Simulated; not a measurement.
CH5AlNO: molecular dynamics (part 1 of 2)

- system: CH5AlNO, multiplicity 2, SMILES C[O][Al][NH2]
- method: ROKS BLYP/def2-SVP

The geometry comes from this level: PBE0-D4/def2-TZVP.

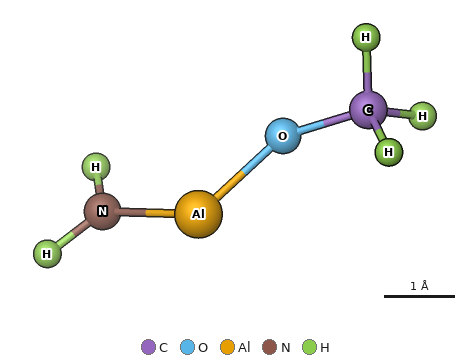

*The input geometry (ball-and-stick view, seen at a tilt). Sticks mark near contacts.*

Bond lengths as drawn: Al–N 1.77 Å, Al–O 1.69 Å, C–H 1.10 Å, C–O 1.39 Å and H–N 1.01 Å.

## Input
```yaml
crystal:
  periodic: [false, false, false]
  atoms:
    - {symbol: C, position_ang: [0.951791, 1.431975, -0.768092]}
    - {symbol: O, position_ang: [0.148939, 0.385546, -0.319357]}
    - {symbol: Al, position_ang: [0.117632, -0.743240, 0.940242]}
    - {symbol: N, position_ang: [-1.253175, -1.862825, 0.947129]}
    - {symbol: H, position_ang: [1.286788, 1.238623, -1.793062]}
    - {symbol: H, position_ang: [1.842982, 1.579287, -0.145224]}
    - {symbol: H, position_ang: [0.385552, 2.369882, -0.771574]}
    - {symbol: H, position_ang: [-1.991673, -1.860897, 0.260338]}
    - {symbol: H, position_ang: [-1.400437, -2.584551, 1.632499]}
basis:
  gaussian: {orbitals: def2-SVP}
magnetization: {spin_polarized: false, initial_magnetization: 1}
hamiltonian: {xc: {name: BLYP}}
md: {timestep: 0.5 fs, n_steps: 20, ensemble: nvt_langevin, temperature: 1500, initial_velocities: maxwell_boltzmann, friction: 0.01, seed: 341}
```

Machine: 4 threads of Arm Neoverse V2, 23 GiB of memory available, shared host.

Launched with:
```bash
dft run in.yaml --threads 4 --pin off --events-out ev --progress --plain --max-ram 10444MiB
```

## What the program printed
```
Functional definition: BLYP
  name "BLYP"
  cite "Becke, Phys. Rev. A 38, 3098 (1988) doi:10.1103/PhysRevA.38.3098"
  cite "Lee, Yang & Parr, Phys. Rev. B 37, 785 (1988) doi:10.1103/PhysRevB.37.785"
  parameter beta = 0.0042
  parameter a = 0.04918
  parameter b = 0.132
  parameter c = 0.2533
  parameter d = 0.349
  exchange = b88_x(beta = beta)
  correlation = lyp_c(a = a, b = b, c = c, d = d)
956 factors; their error is unknown
mean field evaluation 1: about -11228.4021 eV, gradient 9.1e1 eV
mean field evaluation 2: about -11136.2225 eV, gradient 1.9e2 eV
mean field evaluation 4: about -11244.7638 eV, gradient 2.6e1 eV
mean field evaluation 8: about -11246.0980 eV, gradient 9.4e-2 eV
mean field evaluation 16: about -11246.0530 eV, gradient 7.7e-6 eV
mean field evaluation 32: about -11211.6310 eV, gradient 7.3e1 eV
mean field -11246.05297164 eV, -413.2848238592 hartree, gradient 7.7e-6 eV, S^2 0.750000; 0 other end points of the search recorded, 0 dependent functions left out
the calculation of the forces begins
reference -11246.05329086 eV, -413.2848355905 hartree; 20, 19 occupied and 65, 66 virtual orbitals, 956 factors
md step     0: t =     0.00 fs  T =  1333.3 K  F+E_penalty+E_count = -11246.05297164 eV  E_kin = 1.551120 eV  (58 SCF iters)
these checks for a lower state are left out or cut short: starts, cluster_reference, orbital_swaps, neighbouring_geometries, increment
956 factors; their error is unknown
mean field -11246.04948465 eV, -413.2846957147 hartree, gradient 1.6e-5 eV, S^2 0.750000; 0 other end points of the search recorded, 0 dependent functions left out
[... from here on the field's lines of each further geometry are left out, up to the last ...]
md step     1: t =     0.50 fs  T =  1366.6 K  F+E_penalty+E_count = -11246.04948465 eV  E_kin = 1.589874 eV  (31 SCF iters)
md step     2: t =     1.00 fs  T =  1306.5 K  F+E_penalty+E_count = -11245.95889893 eV  E_kin = 1.519961 eV  (32 SCF iters)
md step     3: t =     1.50 fs  T =  1214.7 K  F+E_penalty+E_count = -11245.82663278 eV  E_kin = 1.413161 eV  (34 SCF iters)
md step     4: t =     2.00 fs  T =  1036.6 K  F+E_penalty+E_count = -11245.69301561 eV  E_kin = 1.205975 eV  (32 SCF iters)
md step     5: t =     2.50 fs  T =   986.0 K  F+E_penalty+E_count = -11245.57930314 eV  E_kin = 1.147029 eV  (32 SCF iters)
md step     6: t =     3.00 fs  T =   867.9 K  F+E_penalty+E_count = -11245.49999459 eV  E_kin = 1.009669 eV  (32 SCF iters)
md step     7: t =     3.50 fs  T =   877.5 K  F+E_penalty+E_count = -11245.46597250 eV  E_kin = 1.020776 eV  (32 SCF iters)
md step     8: t =     4.00 fs  T =   821.8 K  F+E_penalty+E_count = -11245.47467432 eV  E_kin = 0.956019 eV  (32 SCF iters)
md step     9: t =     4.50 fs  T =   816.2 K  F+E_penalty+E_count = -11245.50921065 eV  E_kin = 0.949536 eV  (32 SCF iters)
md step    10: t =     5.00 fs  T =   873.2 K  F+E_penalty+E_count = -11245.55444591 eV  E_kin = 1.015797 eV  (30 SCF iters)
md step    11: t =     5.50 fs  T =   913.4 K  F+E_penalty+E_count = -11245.59285292 eV  E_kin = 1.062553 eV  (33 SCF iters)
md step    12: t =     6.00 fs  T =   914.8 K  F+E_penalty+E_count = -11245.60287772 eV  E_kin = 1.064191 eV  (33 SCF iters)
md step    13: t =     6.50 fs  T =   916.0 K  F+E_penalty+E_count = -11245.56762261 eV  E_kin = 1.065571 eV  (31 SCF iters)
md step    14: t =     7.00 fs  T =   824.8 K  F+E_penalty+E_count = -11245.48892077 eV  E_kin = 0.959536 eV  (31 SCF iters)
md step    15: t =     7.50 fs  T =   821.6 K  F+E_penalty+E_count = -11245.41644935 eV  E_kin = 0.955743 eV  (31 SCF iters)
md step    16: t =     8.00 fs  T =   912.7 K  F+E_penalty+E_count = -11245.39426334 eV  E_kin = 1.061825 eV  (30 SCF iters)
md step    17: t =     8.50 fs  T =   825.5 K  F+E_penalty+E_count = -11245.42482240 eV  E_kin = 0.960301 eV  (30 SCF iters)
md step    18: t =     9.00 fs  T =   887.0 K  F+E_penalty+E_count = -11245.48046810 eV  E_kin = 1.031832 eV  (31 SCF iters)
md step    19: t =     9.50 fs  T =   860.3 K  F+E_penalty+E_count = -11245.51766152 eV  E_kin = 1.000828 eV  (30 SCF iters)
the calculation of the forces begins
reference -11245.52709336 eV, -413.2654981891 hartree; 20, 19 occupied and 65, 66 virtual orbitals, 956 factors
956 factors; their error is unknown
mean field evaluation 192: about -11245.2766 eV, gradient 1.0e1 eV
mean field evaluation 224: about -11206.4285 eV, gradient 4.0e1 eV
mean field -11245.52677176 eV, -413.2654863705 hartree, gradient 2.5e-5 eV, S^2 0.750000; 1 other end points of the search recorded, 0 dependent functions left out
the calculation of the forces begins
reference -11245.52709336 eV, -413.2654981891 hartree; 20, 19 occupied and 65, 66 virtual orbitals, 956 factors
md step    20: t =    10.00 fs  T =   963.3 K  F+E_penalty+E_count = -11245.52677176 eV  E_kin = 1.120595 eV  (61 SCF iters)
```

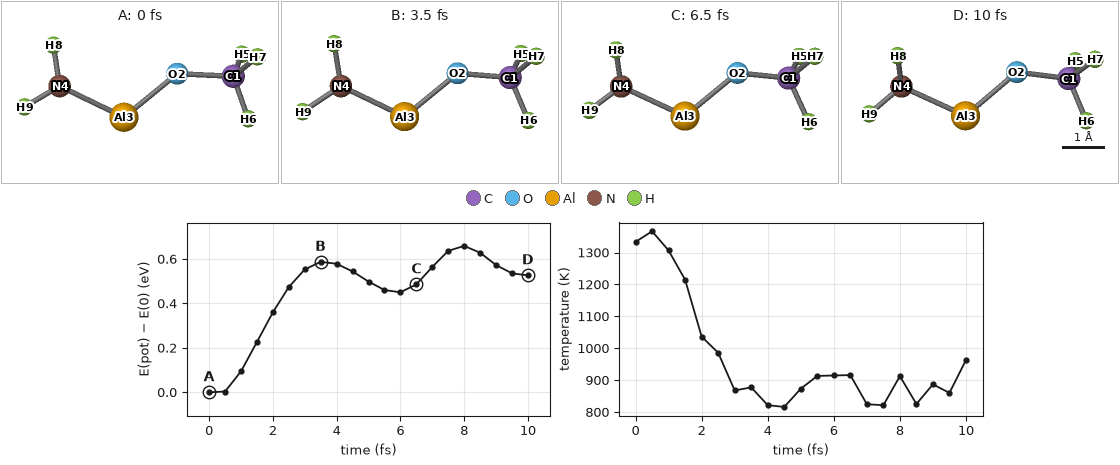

*Frames of the molecular dynamics (ball-and-stick, seen at a tilt) above the curves, on which the letters mark them.*

The trajectory kept here has 21 frames over 10 fs. The temperature starts at 1333 K, ranges from 816 to 1367 K and averages 883 K over the second half. The potential energy ends 0.526 eV above its first value. After an unweighted best fit of the last frame on the first, the root-mean-square displacement is 0.21 Å, and H8 has moved furthest (0.38 Å).

```
Total energy: -11245.52709336 eV, -413.2654981891 hartree
Atom 0 at     1.015936     1.255361    -0.799905 Å, force    -0.186886     2.694290     1.539111 eV/Å
Atom 1 at     0.088095     0.396158    -0.330550 Å, force    -1.008694    -0.425997    -0.651107 eV/Å
Atom 2 at     0.106907    -0.650707     0.935966 Å, force     1.290863    -0.679476     1.866596 eV/Å
Atom 3 at    -1.164285    -1.830175     0.950607 Å, force    -0.877087    -1.425293     0.817872 eV/Å
Atom 4 at     1.438320     0.948938    -1.688747 Å, force     1.255413    -0.910779    -2.846891 eV/Å
Atom 5 at     1.844732     1.556089    -0.130686 Å, force     0.359725    -0.396868     0.528548 eV/Å
Atom 6 at     0.494159     2.197711    -0.936302 Å, force    -0.140030     1.114518    -0.715183 eV/Å
Atom 7 at    -2.119459    -1.537784     0.759062 Å, force    -0.514232    -0.050227    -0.215293 eV/Å
Atom 8 at    -1.170804    -2.473788     1.760936 Å, force    -0.179072     0.079833    -0.323654 eV/Å
Dipole moment:    -0.076697     0.012080     0.179107 e Å
```

## Trajectory as extended XYZ (Å, eV, eV/Å), 21 frames, from step=0 to step=20
```
9
Properties=species:S:1:pos:R:3:forces:R:3 step=0 time_fs=0.0 energy=-11246.05297 temperature=1333.3
C     0.9518    1.4320   -0.7681   -0.1006  -0.1041   0.0220
O     0.1489    0.3855   -0.3194   -0.2935   0.1155  -0.4022
Al    0.1176   -0.7432    0.9402    0.3627  -0.3185   0.6985
N    -1.2532   -1.8628    0.9471    0.2407   0.1713   0.0287
H     1.2868    1.2386   -1.7931    0.2278  -0.0197  -0.5772
H     1.8430    1.5793   -0.1452    0.5039   0.1458   0.2842
H     0.3856    2.3699   -0.7716   -0.2424   0.5693  -0.0443
H    -1.9917   -1.8609    0.2603   -0.5668  -0.0190  -0.5039
H    -1.4004   -2.5846    1.6325   -0.1317  -0.5405   0.4942
9
Properties=species:S:1:pos:R:3:forces:R:3 step=1 time_fs=0.5 energy=-11246.04948 temperature=1366.6
C     0.9512    1.4189   -0.7660    0.2730   0.0955  -0.8317
O     0.1456    0.3861   -0.3200   -0.3766  -0.0104  -0.3572
Al    0.1167   -0.7385    0.9400    0.4411  -0.3233   0.7606
N    -1.2466   -1.8585    0.9450   -0.5600  -1.0345   0.6759
H     1.3017    1.2184   -1.8152   -0.0320   0.1339   0.2201
H     1.8441    1.5800   -0.1442    0.4432   0.0771   0.2582
H     0.3878    2.3618   -0.7794   -0.1930   0.5032  -0.0852
H    -2.0200   -1.8479    0.2737   -0.0662  -0.0412  -0.0251
H    -1.3920   -2.6031    1.6629    0.0705   0.5997  -0.6157
9
Properties=species:S:1:pos:R:3:forces:R:3 step=2 time_fs=1.0 energy=-11245.95890 temperature=1306.5
C     0.9507    1.4063   -0.7637    0.6109   0.3340  -1.5499
O     0.1423    0.3871   -0.3211   -0.4758  -0.1558  -0.3004
Al    0.1159   -0.7332    0.9393    0.5186  -0.3308   0.8284
N    -1.2397   -1.8546    0.9435   -1.2618  -1.9115   1.1099
H     1.3159    1.1983   -1.8365   -0.2472   0.2643   0.8640
H     1.8459    1.5798   -0.1435    0.3752   0.0131   0.2311
H     0.3888    2.3537   -0.7874   -0.1309   0.4351  -0.1197
H    -2.0476   -1.8330    0.2888    0.4185  -0.0773   0.3865
H    -1.3819   -2.6202    1.6928    0.1925   1.4289  -1.4498
9
Properties=species:S:1:pos:R:3:forces:R:3 step=3 time_fs=1.5 energy=-11245.82663 temperature=1214.7
C     0.9503    1.3934   -0.7621    0.8767   0.6534  -2.1112
O     0.1391    0.3884   -0.3220   -0.5948  -0.3375  -0.2357
Al    0.1154   -0.7277    0.9390    0.5857  -0.3456   0.8970
N    -1.2332   -1.8509    0.9423   -1.8102  -2.4482   1.3433
H     1.3291    1.1784   -1.8555   -0.4093   0.3598   1.3430
H     1.8465    1.5796   -0.1422    0.3141  -0.0420   0.2016
H     0.3870    2.3447   -0.7969   -0.0379   0.3466  -0.1510
H    -2.0724   -1.8151    0.3046    0.8365  -0.1267   0.7009
H    -1.3702   -2.6321    1.7174    0.2392   1.9401  -1.9879
9
Properties=species:S:1:pos:R:3:forces:R:3 step=4 time_fs=2.0 energy=-11245.69302 temperature=1036.6
C     0.9498    1.3799   -0.7615    1.1022   1.0809  -2.5440
O     0.1367    0.3897   -0.3228   -0.7362  -0.5599  -0.1541
Al    0.1150   -0.7225    0.9392    0.6486  -0.3512   0.9539
N    -1.2272   -1.8475    0.9416   -2.2406  -2.7470   1.4341
H     1.3416    1.1600   -1.8719   -0.5294   0.4147   1.6852
H     1.8464    1.5806   -0.1410    0.2437  -0.0964   0.1638
H     0.3831    2.3361   -0.8091    0.0834   0.2173  -0.1704
H    -2.0940   -1.7973    0.3208    1.1882  -0.1784   0.9285
H    -1.3576   -2.6383    1.7352    0.2400   2.2199  -2.2969
9
Properties=species:S:1:pos:R:3:forces:R:3 step=5 time_fs=2.5 energy=-11245.57930 temperature=986.0
C     0.9495    1.3665   -0.7619    1.3347   1.5866  -2.8248
O     0.1349    0.3908   -0.3235   -0.8913  -0.7967  -0.0699
Al    0.1146   -0.7175    0.9394    0.7095  -0.3553   1.0102
N    -1.2211   -1.8449    0.9421   -2.6077  -2.8943   1.4162
H     1.3532    1.1429   -1.8836   -0.6099   0.4379   1.8995
H     1.8470    1.5834   -0.1385    0.1243  -0.1625   0.0906
H     0.3783    2.3281   -0.8226    0.2191   0.0643  -0.1811
H    -2.1132   -1.7819    0.3377    1.5074  -0.2266   1.1030
H    -1.3432   -2.6403    1.7462    0.2140   2.3465  -2.4436
9
Properties=species:S:1:pos:R:3:forces:R:3 step=6 time_fs=3.0 energy=-11245.50000 temperature=867.9
C     0.9499    1.3534   -0.7626    1.5891   2.1543  -2.9707
O     0.1332    0.3923   -0.3242   -1.0539  -1.0437   0.0162
Al    0.1138   -0.7125    0.9392    0.7585  -0.3698   1.0682
N    -1.2155   -1.8432    0.9432   -2.8599  -2.9082   1.3475
H     1.3643    1.1271   -1.8898   -0.6596   0.4389   2.0144
H     1.8500    1.5877   -0.1335   -0.0647  -0.2442  -0.0296
H     0.3724    2.3208   -0.8363    0.3768  -0.1047  -0.1834
H    -2.1292   -1.7675    0.3565    1.7439  -0.2716   1.2013
H    -1.3282   -2.6373    1.7515    0.1697   2.3490  -2.4638
```

Time and hardware: the run behind this (9 atoms in its input) took 19 s of wall time on 4 threads of Arm Neoverse V2. The machine was shared, so the time is rough. The program was a development build.
